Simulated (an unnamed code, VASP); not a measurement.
# Cross-check of Te2Mo between VASP and the unnamed code

Wanted: the spread between two codes on one cell, functional and k mesh. The cell comes out of the VASP series on this material, whose earlier steps may have relaxed, scaled or displaced it; both programs get it as it stands.

Main program and level: unnamed code; plane waves, with VASP 6.6.1 beside it; zone-centre phonons at LDA.

## 1. The starting structure

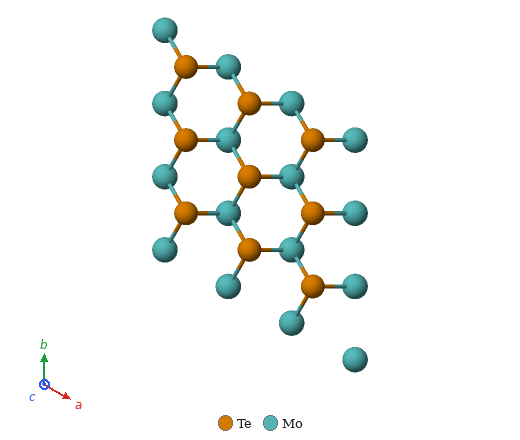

The cell as given, from above (tellurium orange, molybdenum teal). 3×3×1 cells are drawn. Bonds to atoms that aren't drawn are left out. Some periodic images of atoms are drawn too.

Coordinates:

```cif
data_structure
_symmetry_space_group_name_H-M 'P-6m2'
_symmetry_Int_Tables_number 187
_cell_length_a 3.5602
_cell_length_b 3.5602
_cell_length_c 17.5241
_cell_angle_alpha 90.000
_cell_angle_beta 90.000
_cell_angle_gamma 120.000
_cell_volume 192.36
loop_
_atom_site_label
_atom_site_type_symbol
_atom_site_symmetry_multiplicity
_atom_site_Wyckoff_symbol
_atom_site_fract_x
_atom_site_fract_y
_atom_site_fract_z
_atom_site_occupancy
Te1 Te 2 h 0.33333 0.66667 0.89936 1
Mo1 Mo 1 a 0.00000 0.00000 0.00000 1
```

## 2. VASP: zone-centre phonons, LDA

Second derivatives magnify differences that forces hide, and they need a tight electronic threshold.

Lines of VASP's logs that name or quote its potential files are left out.

Input file INCAR:

```
SYSTEM = Te2Mo
PREC = Accurate
ENCUT = 400
EDIFF = 1E-08
NELM = 100
ISMEAR = 0
SIGMA = 0.02
LREAL = .FALSE.
ALGO = Normal
GGA = CA
NBANDS = 19
LORBIT = 11
LWAVE = .FALSE.
LCHARG = .FALSE.
KPAR = 4
IBRION = 8
LEPSILON = .TRUE.
```

Input file POSCAR:

```
Te2Mo
1.0
    3.5602327790      0.0000000000      0.0000000000
   -1.7801163900      3.0832520300      0.0000000000
    0.0000000000      0.0000000000     17.5240580000
Te Mo
2 1
Direct
    0.3333333330      0.6666666670      0.8993648990
    0.3333333330      0.6666666670      0.1006351010
    0.0000000000      0.0000000000      0.0000000000
```

Input file KPOINTS:

```
Automatic mesh
0
Gamma
12 12 4
0 0 0
```

PAW data sets: Te and Mo_sv (LDA family, release 64).

Run with:

```bash
$ mpirun -np 4 vasp_std
```

Numbers of over 12 decimals in the logs are rounded to 6 here.

What it wrote:

```text
[banner, memory and clock lines left out]
running    4 mpi-ranks, on    1 nodes
 distrk:  each k-point on    1 cores,    4 groups
 distr:  one band on    1 cores,    1 groups

 POSCAR found type information on POSCAR TeMo
 POSCAR found :  2 types and       3 ions
 LDA part: xc-table for (Slater(with rela. corr.)+CA(PZ))
 , standard interpolation
 POSCAR, INCAR and KPOINTS ok, starting setup
 FFT: planning ... GRIDC
 FFT: planning ... GRID_SOFT
 FFT: planning ... GRID
 WAVECAR not read
 entering main loop
       N       E                     dE             d eps       ncg     rms          rms(c)
DAV:   1     0.117848210250E+03    0.11785E+03   -0.10388E+04  2974   0.902E+02
DAV:   2    -0.138036894749E+02   -0.13165E+03   -0.12878E+03  2889   0.214E+02
DAV:   3    -0.209623436604E+02   -0.71587E+01   -0.70819E+01  2849   0.429E+01
DAV:   4    -0.211455420165E+02   -0.18320E+00   -0.18303E+00  3166   0.686E+00
DAV:   5    -0.211472190492E+02   -0.16770E-02   -0.16770E-02  2849   0.709E-01    0.156E+01
DAV:   6    -0.207079600026E+02    0.43926E+00   -0.47023E+00  2327   0.132E+01    0.615E+00
DAV:   7    -0.206372972913E+02    0.70663E-01   -0.40797E+00  2412   0.107E+01    0.460E+00
DAV:   8    -0.204238749616E+02    0.21342E+00   -0.98270E-01  2433   0.565E+00    0.126E+00
DAV:   9    -0.204236804304E+02    0.19453E-03   -0.73785E-02  2676   0.149E+00    0.687E-01
DAV:  10    -0.204200879830E+02    0.35924E-02   -0.20473E-02  2431   0.925E-01    0.133E-01
DAV:  11    -0.204202608490E+02   -0.17287E-03   -0.74641E-04  2599   0.172E-01    0.760E-02
DAV:  12    -0.204204260340E+02   -0.16518E-03   -0.78771E-05  2545   0.466E-02    0.616E-02
DAV:  13    -0.204205981684E+02   -0.17213E-03   -0.45759E-04  2312   0.118E-01    0.555E-02
DAV:  14    -0.204206740703E+02   -0.75902E-04   -0.22859E-05  2598   0.227E-02    0.368E-02
DAV:  15    -0.204207547077E+02   -0.80637E-04   -0.54092E-05  2265   0.348E-02    0.553E-03
DAV:  16    -0.204207993281E+02   -0.44620E-04   -0.62528E-06  2583   0.785E-03    0.284E-03
DAV:  17    -0.204208586258E+02   -0.59298E-04   -0.39084E-06  2470   0.484E-03    0.437E-03
DAV:  18    -0.204209012049E+02   -0.42579E-04   -0.20761E-06  2493   0.383E-03    0.273E-03
DAV:  19    -0.204209094552E+02   -0.82503E-05   -0.27537E-07  2566   0.247E-03    0.359E-04
DAV:  20    -0.204209137470E+02   -0.42918E-05   -0.19029E-07  2292   0.134E-03    0.106E-03
DAV:  21    -0.204209143444E+02   -0.59740E-06   -0.17493E-08  2205   0.443E-04    0.402E-04
DAV:  22    -0.204209144326E+02   -0.88173E-07   -0.33716E-09  1796   0.310E-04    0.125E-04
DAV:  23    -0.204209144622E+02   -0.29603E-07   -0.11539E-09  1773   0.132E-04    0.352E-05
DAV:  24    -0.204209144636E+02   -0.13888E-08   -0.36745E-11  1439   0.405E-05
   1 F= -.20420914E+02 E0= -.20420914E+02  d E =-.604942E-98
 Linear response reoptimize wavefunctions to high precision
DAV:   1    -0.204209144637E+02   -0.15098E-09    0.54653E-13  1481   0.177E-05
DAV:   2    -0.204209144637E+02    0.10914E-10    0.15319E-11  1401   0.825E-06
 Linear response G [H, r] |phi>, progress :
  Direction:   1
       N       E                     dE             d eps       ncg     rms
RMM:   1    -0.144230494981E+03   -0.14423E+03   -0.11977E+01  3991   0.244E+02
RMM:   2    -0.136391921763E+03    0.78386E+01   -0.48023E+01  3521   0.379E+01
RMM:   3    -0.136839439715E+03   -0.44752E+00   -0.33970E+00  4033   0.974E+00
RMM:   4    -0.136860958854E+03   -0.21519E-01   -0.43079E-01  4287   0.266E+00
RMM:   5    -0.136859542543E+03    0.14163E-02   -0.26095E-02  4445   0.794E-01
RMM:   6    -0.136859677939E+03   -0.13540E-03   -0.45318E-03  4574   0.274E-01
RMM:   7    -0.136859657544E+03    0.20394E-04   -0.19349E-04  4545   0.541E-02
RMM:   8    -0.136859661555E+03   -0.40101E-05   -0.15046E-05  4541   0.194E-02
RMM:   9    -0.136859659855E+03    0.16999E-05   -0.94093E-05  4496   0.890E-03
RMM:  10    -0.136859659985E+03   -0.13035E-06   -0.65301E-05  4170   0.465E-03
RMM:  11    -0.136859659817E+03    0.16831E-06   -0.14292E-04  4056   0.384E-03
RMM:  12    -0.136859659781E+03    0.35437E-07   -0.41109E-05  3601   0.357E-03
RMM:  13    -0.136859659856E+03   -0.74439E-07   -0.17890E-05  3021   0.350E-03
RMM:  14    -0.136859659950E+03   -0.93894E-07   -0.51505E-05  2626   0.349E-03
RMM:  15    -0.136859659999E+03   -0.48982E-07   -0.80800E-05  2339   0.348E-03
 Linear response G [H, r] |phi>, progress :
  Direction:   2
       N       E                     dE             d eps       ncg     rms
RMM:   1    -0.147478492504E+03   -0.14748E+03   -0.10805E+02  4054   0.243E+02
RMM:   2    -0.144534418276E+03    0.29441E+01   -0.52359E+01  3484   0.375E+01
RMM:   3    -0.144937738858E+03   -0.40332E+00   -0.37192E+00  4022   0.965E+00
RMM:   4    -0.144956934689E+03   -0.19196E-01   -0.34660E-01  4254   0.242E+00
RMM:   5    -0.144956380000E+03    0.55469E-03   -0.20232E-02  4392   0.714E-01
RMM:   6    -0.144956613682E+03   -0.23368E-03   -0.39825E-03  4543   0.250E-01
[...]
Linear response to external field, progress :
  Direction:   3
       N       E                     dE             d eps       ncg     rms          rms(c)
RMM:   1    -0.173370585453E+01   -0.17337E+01   -0.71337E+00  5827   0.670E+00
RMM:   2    -0.182419448886E+01   -0.90489E-01   -0.65535E-02  4432   0.118E+00    0.422E+00
[...]
RMM:  12    -0.389849936899E-01    0.11505E-07   -0.18079E-08 22685   0.620E-05    0.181E-06
RMM:  13    -0.389850065118E-01   -0.12822E-07   -0.26227E-09 18126   0.574E-05    0.794E-07
RMM:  14    -0.389849927852E-01    0.13727E-07   -0.34417E-09 14257   0.567E-05    0.302E-07
RMM:  15    -0.389849960790E-01   -0.32938E-08   -0.87042E-09 12049   0.566E-05    0.175E-07
 first order change of Fermi-energy   0.26448E-04
 force on displaced ion       1 direction 1 :  -6.885   0.000  -0.000
 Born effective charge ion    1 direction 1 :   1.634   0.000  -0.000
 Linear response progress:
  Degree of freedom:   2/  4
       N       E                     dE             d eps       ncg     rms          rms(c)
RMM:   1    -0.870129077301E-01   -0.87013E-01    0.20470E-02  6443   0.111E+00
RMM:   2    -0.823214840084E-01    0.46914E-02   -0.58848E-03  4433   0.353E-01    0.189E-01
RMM:   3    -0.821806913601E-01    0.14079E-03   -0.93959E-04  4100   0.171E-01    0.170E-01
RMM:   4    -0.821162236564E-01    0.64468E-04   -0.16159E-04  4084   0.770E-02    0.112E-01
RMM:   5    -0.821188832051E-01   -0.26595E-05   -0.79716E-05  4063   0.555E-02    0.963E-02
RMM:   6    -0.820863043150E-01    0.32579E-04   -0.62205E-05  4071   0.504E-02    0.780E-03
RMM:   7    -0.820872444549E-01   -0.94014E-06   -0.54609E-06  4749   0.122E-02    0.680E-03
RMM:   8    -0.820860481901E-01    0.11963E-05   -0.58939E-07  4509   0.323E-03    0.117E-02
RMM:   9    -0.820913976772E-01   -0.53495E-05   -0.17865E-06  4272   0.506E-03    0.418E-03
RMM:  10    -0.820916132455E-01   -0.21557E-06   -0.49370E-07  4353   0.113E-03    0.328E-03
RMM:  11    -0.820929193549E-01   -0.13061E-05   -0.51515E-08  4194   0.622E-04    0.188E-03
RMM:  12    -0.820964747069E-01   -0.35554E-05   -0.17637E-07  4500   0.840E-04    0.137E-03
RMM:  13    -0.820971028086E-01   -0.62810E-06   -0.20054E-07  4582   0.406E-04    0.766E-04
RMM:  14    -0.820977488120E-01   -0.64600E-06   -0.12491E-07  4812   0.446E-04    0.485E-04
RMM:  15    -0.820978379607E-01   -0.89149E-07   -0.19003E-07  4660   0.228E-04    0.282E-04
RMM:  16    -0.820979664785E-01   -0.12852E-06   -0.11088E-07  5192   0.292E-04    0.580E-05
RMM:  17    -0.820979558376E-01    0.10641E-07   -0.96692E-08  4948   0.151E-04    0.851E-05
RMM:  18    -0.820979856272E-01   -0.29790E-07   -0.14679E-08  4863   0.119E-04    0.574E-05
RMM:  19    -0.820979848959E-01    0.73130E-09    0.38500E-08  4844   0.101E-04    0.283E-05
 first order change of Fermi-energy   0.15760E+02
 force on displaced ion       1 direction 3 :   0.000   0.000 -12.827
 Born effective charge ion    1 direction 3 :   0.000   0.000   0.138
 Linear response progress:
  Degree of freedom:   3/  4
       N       E                     dE             d eps       ncg     rms          rms(c)
RMM:   1    -0.860041852542E+00   -0.86004E+00    0.33988E-01  9064   0.264E+01
RMM:   2    -0.685357308010E+00    0.17468E+00   -0.29285E-01 12192   0.375E+00    0.130E-01
RMM:   3    -0.690600969739E+00   -0.52437E-02   -0.19357E-02 15244   0.823E-01    0.685E-02
RMM:   4    -0.690199427223E+00    0.40154E-03   -0.44861E-04 18077   0.144E-01    0.320E-02
RMM:   5    -0.690067129800E+00    0.13230E-03   -0.37019E-05 17801   0.365E-02    0.464E-03
RMM:   6    -0.690098108342E+00   -0.30979E-04   -0.43748E-06 18434   0.117E-02    0.145E-03
RMM:   7    -0.690113461702E+00   -0.15353E-04    0.38528E-06 18583   0.477E-03    0.813E-04
RMM:   8    -0.690119532980E+00   -0.60713E-05    0.14977E-06 17429   0.223E-03    0.413E-04
RMM:   9    -0.690122486342E+00   -0.29534E-05    0.90987E-07 18251   0.114E-03    0.517E-05
RMM:  10    -0.690122039813E+00    0.44653E-06    0.93639E-07 19152   0.579E-04    0.323E-05
RMM:  11    -0.690122443666E+00   -0.40385E-06    0.46774E-07 18207   0.357E-04    0.185E-05
RMM:  12    -0.690122930377E+00   -0.48671E-06    0.22743E-07 17573   0.264E-04    0.518E-06
RMM:  13    -0.690122822771E+00    0.10761E-06    0.11603E-07 18100   0.190E-04    0.506E-06
RMM:  14    -0.690122875345E+00   -0.52575E-07    0.60852E-08 18259   0.158E-04    0.342E-06
RMM:  15    -0.690122906713E+00   -0.31368E-07    0.36828E-08 19336   0.139E-04    0.255E-06
RMM:  16    -0.690122959809E+00   -0.53096E-07   -0.81026E-09 18086   0.130E-04    0.185E-06
RMM:  17    -0.690122952270E+00    0.75392E-08   -0.62210E-10 14909   0.123E-04    0.247E-06
 first order change of Fermi-energy   0.29428E-02
 force on displaced ion       3 direction 1 : -14.359  -0.001   0.000
 Born effective charge ion    3 direction 1 :  -3.270   0.001   0.000
 Linear response progress:
  Degree of freedom:   4/  4
       N       E                     dE             d eps       ncg     rms          rms(c)
RMM:   1    -0.991283777129E+00   -0.99128E+00    0.76540E-01  2965   0.268E+01
RMM:   2    -0.818477987154E+00    0.17281E+00   -0.29622E-01  3776   0.344E+00    0.146E-01
RMM:   3    -0.823574425533E+00   -0.50964E-02   -0.20253E-02  4267   0.769E-01    0.834E-02
RMM:   4    -0.822998232717E+00    0.57619E-03   -0.34393E-04  4842   0.129E-01    0.503E-02
RMM:   5    -0.822561540098E+00    0.43669E-03   -0.25750E-05  5031   0.406E-02    0.787E-03
RMM:   6    -0.822622459326E+00   -0.60919E-04   -0.10647E-05  4989   0.124E-02    0.427E-03
RMM:   7    -0.822634211498E+00   -0.11752E-04    0.10034E-05  5061   0.416E-03    0.231E-03
RMM:   8    -0.822637762375E+00   -0.35509E-05    0.32385E-06  4824   0.189E-03    0.925E-04
RMM:   9    -0.822636652994E+00    0.11094E-05    0.89786E-07  4781   0.130E-03    0.443E-04
RMM:  10    -0.822637002092E+00   -0.34910E-06    0.89325E-08  4969   0.647E-04    0.162E-04
RMM:  11    -0.822638151854E+00   -0.11498E-05    0.90418E-08  4737   0.694E-04    0.262E-04
RMM:  12    -0.822637900423E+00    0.25143E-06   -0.56035E-07  5039   0.345E-04    0.634E-05
RMM:  13    -0.822637713142E+00    0.18728E-06    0.84723E-08  5169   0.278E-04    0.412E-05
RMM:  14    -0.822637540691E+00    0.17245E-06   -0.26222E-07  5148   0.284E-04    0.536E-05
RMM:  15    -0.822637586830E+00   -0.46139E-07    0.10816E-08  5298   0.180E-04    0.209E-05
RMM:  16    -0.822637657129E+00   -0.70299E-07   -0.86735E-08  4942   0.162E-04    0.108E-05
RMM:  17    -0.822637649742E+00    0.73871E-08   -0.79632E-09  5272   0.143E-04    0.266E-06
 first order change of Fermi-energy   0.16015E+02
 force on displaced ion       3 direction 3 :   0.000   0.000 -22.314
 Born effective charge ion    3 direction 3 :  -0.000   0.000  -0.278
 Born effective charges drift removed
 Linear response finished
```

Hardware: 4 MPI ranks of Intel Xeon Platinum 8488C (Sapphire Rapids), shared host.

(Part 1 of 2 ends here.)

[Lines on the potential files, build, host, timing and source positions are cut from VASP's logs without a mark.]

[Logs are printed without paths, hosts, clocks, repeated set-up lines and the standing remarks that a program may print on its own settings, such as how far it seeks lower states.]

[Hosts, paths, dates, database ids (printed as entryN), source tags and the programs' standing remarks are cut or masked in the printed files.]
